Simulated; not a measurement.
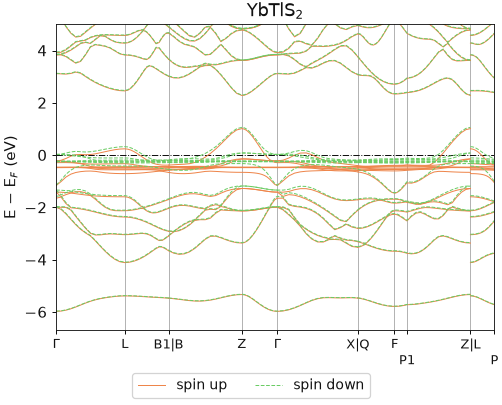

Describe the figure.

Band structure of YbTlS$_{2}$, space group R-3m (No. 166), 4 atoms in the primitive cell (a = 4.092 Å, c = 20.258 Å (hexagonal axes)). Level of theory: PBEsol, built-in PAW, collinear spin, ferromagnetic start, no spin-orbit coupling, 8×8×8 k mesh, 420 eV cutoff, Fermi-Dirac smearing of 0.05 eV. Energies are counted from the Fermi level.

A metal: bands cross the Fermi level along this path. At L the nearest levels lie 0.11 eV below and 0.24 eV above the Fermi level. 10 bands within 1.5 eV of the Fermi level are narrower than 0.3 eV along the path; they lie between −0.6 and 0.1 eV and signal localised states.

The run ends ferromagnetic, with 0.40 μB a cell. Without U or exact exchange the open f shell lies at the Fermi level, which spoils levels, moments and volumes. Spin-orbit coupling is left out, which matters for Tl and Yb. The magnetic state is the one that this start led to; another may lie lower. The PAW data sets were made with another functional. The cell is a database's computed one. In reduced coordinates of the cell that was run, L is (0.5, 0, 0), B1 is (0.5, 0.187, −0.187), B is (0.813, 0.5, 0.187), Z is (0.5, 0.5, 0.5), X is (0.344, 0, −0.344), Q is (0.656, 0.344, 0), F is (0.5, 0.5, 0), P1 is (0.656, 0.656, 0.187) and P is (0.813, 0.344, 0.344).

Timing: a run of the PBEsol band structure behind this (4 atoms in its input) took 51 s on one thread of Intel Xeon at 2.3 GHz, with a peak memory of 0.69 GiB. Command: `dft run input.yaml --threads 1 --pin off --max-ram 3584MiB --backend cpu --events-out ev --progress --plain --runs-dir out`. The host was shared, and the program was a development build.
